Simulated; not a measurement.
## Run report: WAu$_{2}$S$_{2}$, geometry relaxation (part 1 of 4)

- system: WAu$_{2}$S$_{2}$ (interface cell, 30 atoms in the cell)
- method: DFT PBE+D3(BJ), scalar-relativistic, plane waves, PAW, no spin polarisation

The structure derives from an entry of the Crystallography Open Database. It belongs to a series of runs on one base structure; here: film shifted by (0, 0) in the plane.

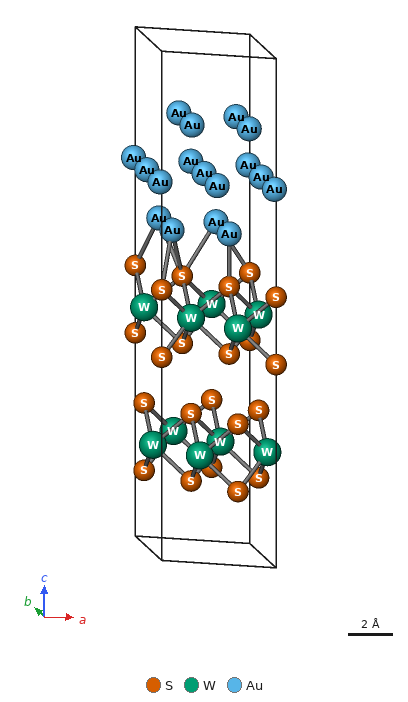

Fig. 1: The starting structure (ball-and-stick view of the cell of the calculation, with the vacuum cut short, seen slightly off an axis). An atom can appear more than once, as a periodic image.

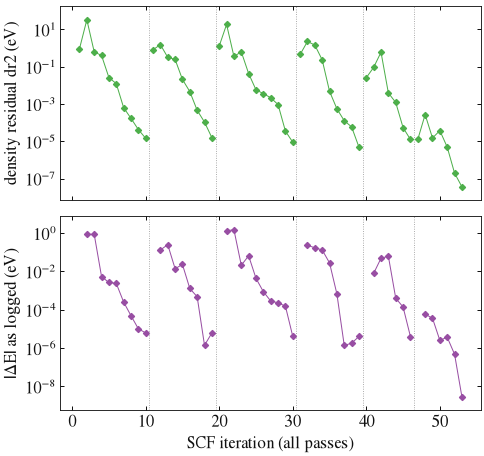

Fig. 2: Convergence of the self-consistent field: density residual dr2 and size of the energy change against the SCF iteration. The dotted lines part the SCF passes of the relaxation: geometry steps, rejected trials and re-solves on a re-selected basis. The 6 passes take 7 to 11 iterations each, 53 in all.

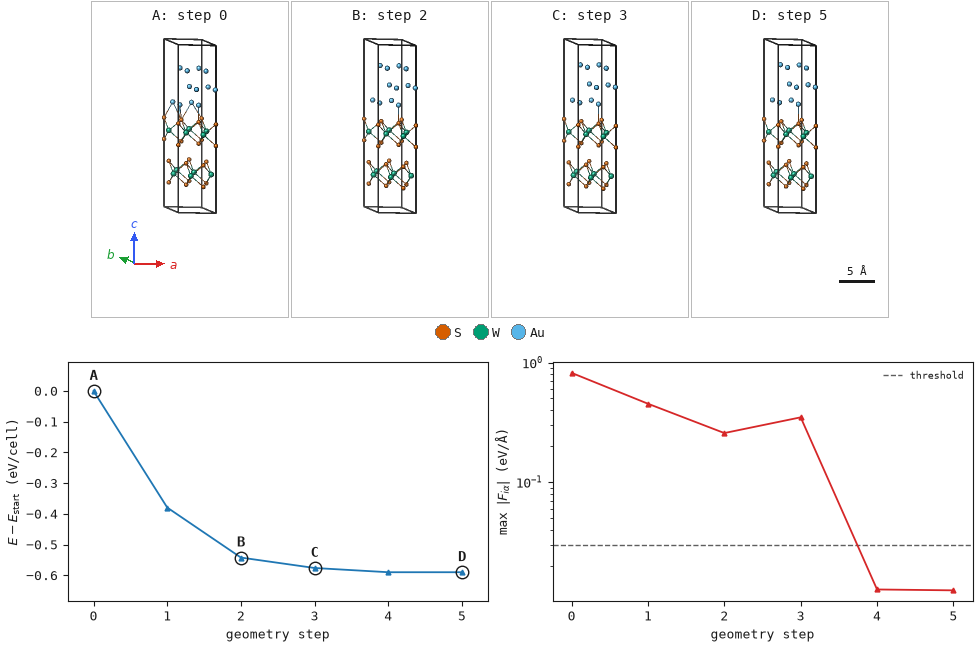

Fig. 3: Frames of the relaxation (ball-and-stick view of the cell of the calculation, with the vacuum cut short, seen slightly off an axis) above the curves, on which the letters mark them (the first geometry is step 0 here and step 1 in the log).

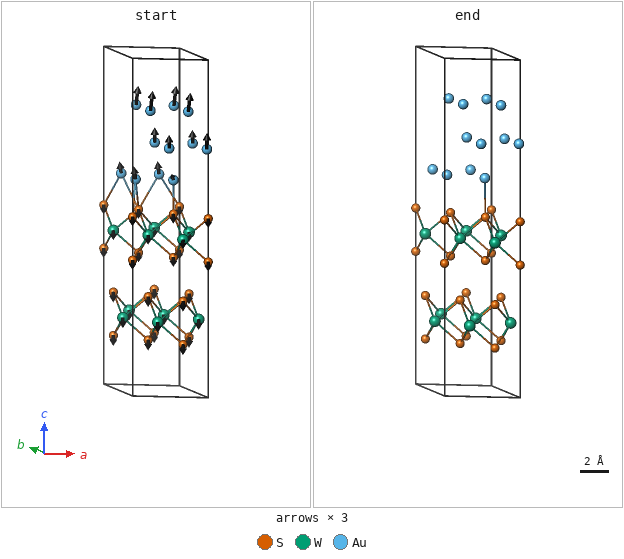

Fig. 4: Before (left) and after (right) the relaxation, at one scale (ball-and-stick view of the cell of the calculation, with the vacuum cut short, seen slightly off an axis). The black arrows give the displacements, magnified 3 times. After 5 geometry steps the energy has fallen by 0.590 eV per cell of the calculation. The largest force component goes from 0.82 to 0.012 eV/Å. The largest moves, 0.49 Å, are those of Au28 and Au29. By element the largest moves are Au 0.49 Å, S 0.26 Å, W 0.25 Å. The cell doesn't change. Among the contacts that change: S16–Au20 2.923 → 3.397 Å, S17–Au21 2.923 → 3.377 Å, S17–Au20 2.923 → 3.374 Å, S16–Au22 2.923 → 3.339 Å. (Atoms are counted from 1 in the order of the input.)

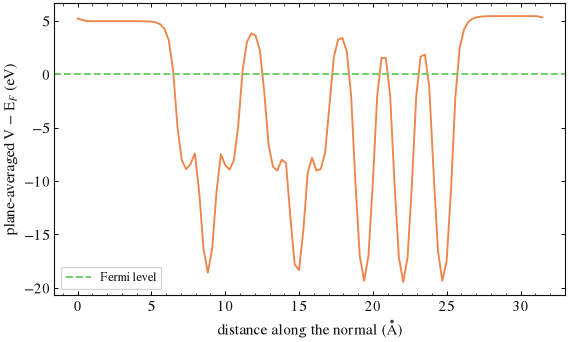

Fig. 5: Plane average of the electrostatic potential energy of an electron across the cell, from the Fermi level. The vacuum level lies 5.44 eV above the Fermi level on the upper side and 4.96 eV on the lower.

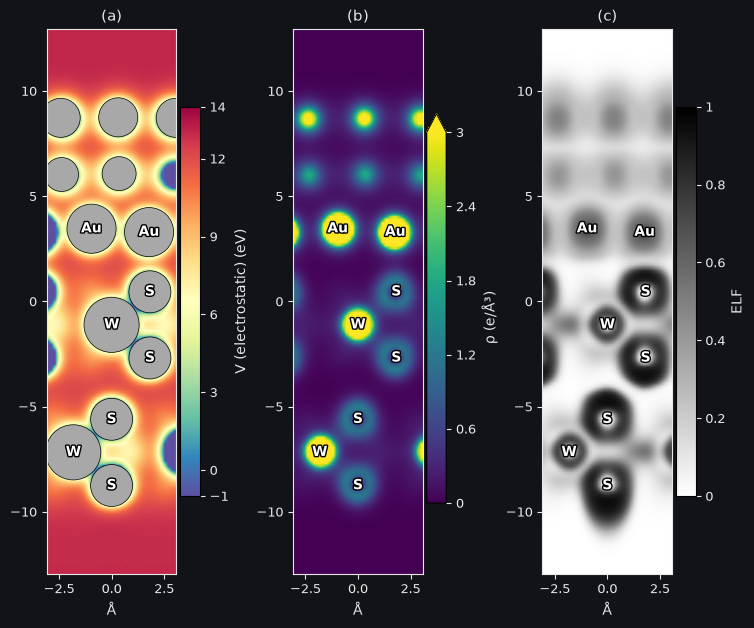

Fig. 6: (a) electrostatic potential (local pseudopotential plus Hartree) felt by an electron; (b) valence electron density; (c) electron localisation function on the (010) plane of the calculation cell, a cut from vacuum to vacuum. Grey discs, where drawn, cover atomic cores. The section cuts through S, W and Au sites. W–S (2.41 Å): ρ is about 0.63 e/Å³ halfway; the ELF is about 0.45 at the midpoint. Au–S (2.84 Å): ρ at the midpoint is about 0.26 e/Å³; the ELF peaks at about 0.90 in the valence shell of S, 0.9 Å from its nucleus, and drops to about 0.15 between the two atoms. The density dies away to nearly zero in the vacuum. The strong features right at W and Au lie inside the PAW spheres (semicore, d or f shells) and say nothing about bonding. Core electrons are frozen (PAW), so the fields are smoothed inside the atomic spheres.

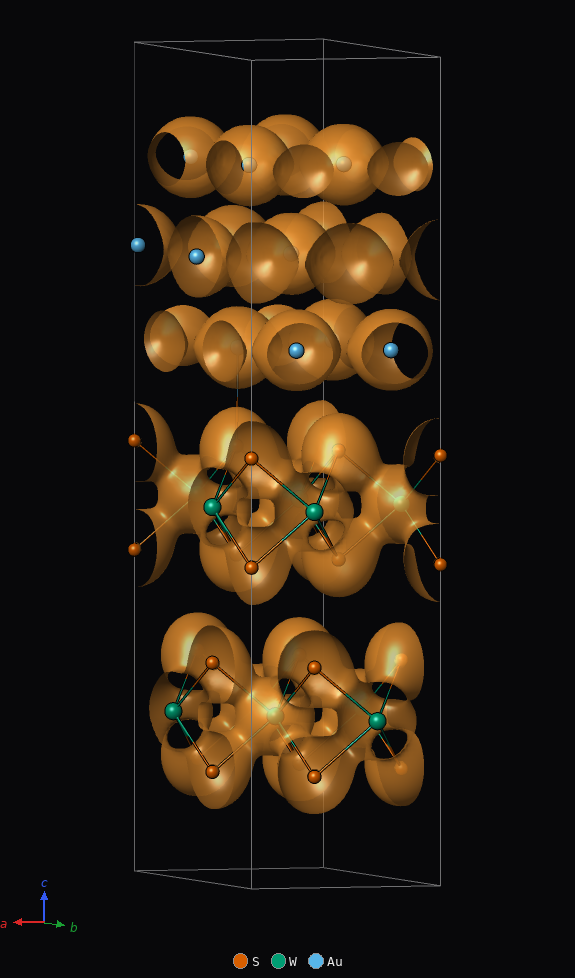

Fig. 7: Isosurface of the valence pseudo-density at 0.4 e/Å³ (orange), seen at an oblique angle. Sticks mark near contacts. At this value the density is joined into sheets; it holds about 85 % of the electrons treated as valence (semicore included). It is pinched off along the Au–S (2.84 Å) contacts. On the grid the lowest density along these lines, outside the cores, is 0.62 e/Å³ (W–S, 2.41 Å) and 0.26 e/Å³ (Au–S, 2.84 Å).

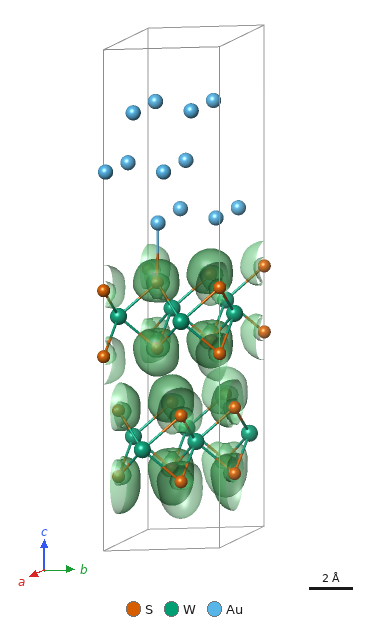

Fig. 8: Isosurface of the ELF at 0.7 (green), seen slightly off an axis. Core shells and regions of very low density are left out. Sticks mark near contacts. Along the contacts the grid gives the following. W–S (2.41 Å): the ELF is about 0.45 at the midpoint. Au–S (2.84 Å): the ELF peaks at about 0.90 in the valence shell of S, 0.9 Å from its nucleus, and drops to about 0.15 between the two atoms.

The input that produced these results follows, with the program's output.

## Input
```yaml
crystal:
  lattice:
    - [5.4684362445, 0.0, 0.0]
    - [-2.7342181222, 4.7358047067, 0.0]
    - [0.0, 0.0, 31.7593983137]
  atoms:
    - { symbol: S, position: [0.3333333333, 0.3333333333, 0.2361505695] }
    - { symbol: S, position: [0.6666666667, 0.0, 0.2361505695] }
    - { symbol: S, position: [0.0, 0.6666666667, 0.2361505695] }
    - { symbol: W, position: [0.6666666667, 0.6666666667, 0.2856867646] }
    - { symbol: W, position: [0.0, 0.3333333333, 0.2856867646] }
    - { symbol: W, position: [0.3333333333, 0.0, 0.2856867646] }
    - { symbol: S, position: [0.3333333333, 0.3333333333, 0.3351847702] }
    - { symbol: S, position: [0.6666666667, 0.0, 0.3351847702] }
    - { symbol: S, position: [0.0, 0.6666666667, 0.3351847702] }
    - { symbol: S, position: [0.0, 0.0, 0.426308644] }
    - { symbol: S, position: [0.3333333333, 0.6666666667, 0.426308644] }
    - { symbol: S, position: [0.6666666667, 0.3333333333, 0.426308644] }
    - { symbol: W, position: [0.3333333333, 0.3333333333, 0.4758448391] }
    - { symbol: W, position: [0.6666666667, 0.0, 0.4758448391] }
    - { symbol: W, position: [0.0, 0.6666666667, 0.4758448391] }
    - { symbol: S, position: [0.0, 0.0, 0.5253428446] }
    - { symbol: S, position: [0.3333333333, 0.6666666667, 0.5253428446] }
    - { symbol: S, position: [0.6666666667, 0.3333333333, 0.5253428446] }
    - { symbol: Au, position: [0.6666666667, 0.3333333333, 0.6028002315] }
    - { symbol: Au, position: [0.1666666667, 0.3333333333, 0.6028002315] }
    - { symbol: Au, position: [0.6666666667, 0.8333333333, 0.6028002315] }
    - { symbol: Au, position: [0.1666666667, 0.8333333333, 0.6028002315] }
    - { symbol: Au, position: [0.4877242668, 0.5122757332, 0.683324831] }
    - { symbol: Au, position: [0.9877242668, 0.5122757332, 0.683324831] }
    - { symbol: Au, position: [0.4877242668, 0.0122757332, 0.683324831] }
    - { symbol: Au, position: [0.9877242668, 0.0122757332, 0.683324831] }
    - { symbol: Au, position: [0.3087818669, 0.6912181331, 0.7638494305] }
    - { symbol: Au, position: [0.8087818669, 0.6912181331, 0.7638494305] }
    - { symbol: Au, position: [0.3087818669, 0.1912181331, 0.7638494305] }
    - { symbol: Au, position: [0.8087818669, 0.1912181331, 0.7638494305] }
basis:
  ecutwfc: 420
kpoints:
  mp_grid: { grid: [9, 9, 1] }
hamiltonian:
  xc: pbe
  dispersion: d3bj
scf:
  occupations: { method: gaussian, width: 0.1 }
output:
  forces: true
  eigenvalues: true
  populations: true
  write_density: true
  write_potential: true
  elf: true
  volumetric_format: npy
relax:
  adjacent_minimum: "off"
  f_tol: 0.03
  max_steps: 70
efield:
  axis: 3
  dipole_correction: true
  ramp_width: 0.04
```

Command:
```bash
dft run input.yaml --threads 8 --pin off --max-ram 20480MiB --backend cpu --events-out ev --progress --plain --runs-dir out
```

## What the program printed
```
Engine: dft, aarch64-unknown-linux-gnu
Pseudopotentials: kind: paw
Pseudopotential: S, paw, valence charge 6, recommended cutoff 420 eV (normal), S.paw
Pseudopotential: W, paw, valence charge 14, recommended cutoff 420 eV (normal), W.paw
Pseudopotential: Au, paw, valence charge 19, recommended cutoff 420 eV (normal), Au.paw
Functional definition: PBE
  parameter kappa = 0.804
  parameter beta = 0.06672455060314922
  exchange = pbe_x(kappa = kappa, mu = beta*pi^2/3)
  correlation = pbe_c(beta = beta)
Crystal: 30 atoms, lattice volume = 822.487 Å³
Basis set: ecut = 420 eV, 15965 PW (Γ), exchange–correlation on 80×80×432 points (8 copies of the dense FFT grid, shifted against one another)
Bands: 231, of which v1, the nominal top of the filled ones, is band 192 counted from 1 (191 counted from 0)
Symmetry: 1 space group operations
Space group: P1 (ITA 1), of the structure as read, at distance tolerance 9.4e-5 Å
k-points: 41 of 81 (time reversal used)
Non-local potential: S, projectors of the file, l = 0: 2, l = 1: 2, l = 2: 2
Non-local potential: W, projectors of the file, l = 0: 3, l = 1: 2, l = 2: 2, l = 3: 1
Non-local potential: Au, projectors of the file, l = 0: 3, l = 1: 2, l = 2: 2, l = 3: 1
PAW form: soft (Blöchl's): semilocal exchange-correlation on the pseudo side does not see the compensation charge
PAW one-centre angular grid: S, 110 points (default); XC on 64 Gauss nodes
PAW one-centre angular grid: W, 590 points (default); XC on 64 Gauss nodes
PAW one-centre angular grid: Au, 590 points (default); XC on 64 Gauss nodes
Initial density: superposition of atomic densities (neutral atoms: chi_scale 0, normalization atom), corrected by the library's trained network
Initial wavefunctions: pseudopotential atomic-orbital guess
Functional: x = pbe(κ = 0.804, μ = 0.2195149727645171), c = pbe(β = 0.06672455060314922)
```

Time and hardware: a run of the PBE+D3(BJ) relaxation behind this (30 atoms in its input) took 25 min on 8 threads of Arm Neoverse V2, with a peak memory of 9.8 GiB. The host was shared with other jobs. The program was a development build.
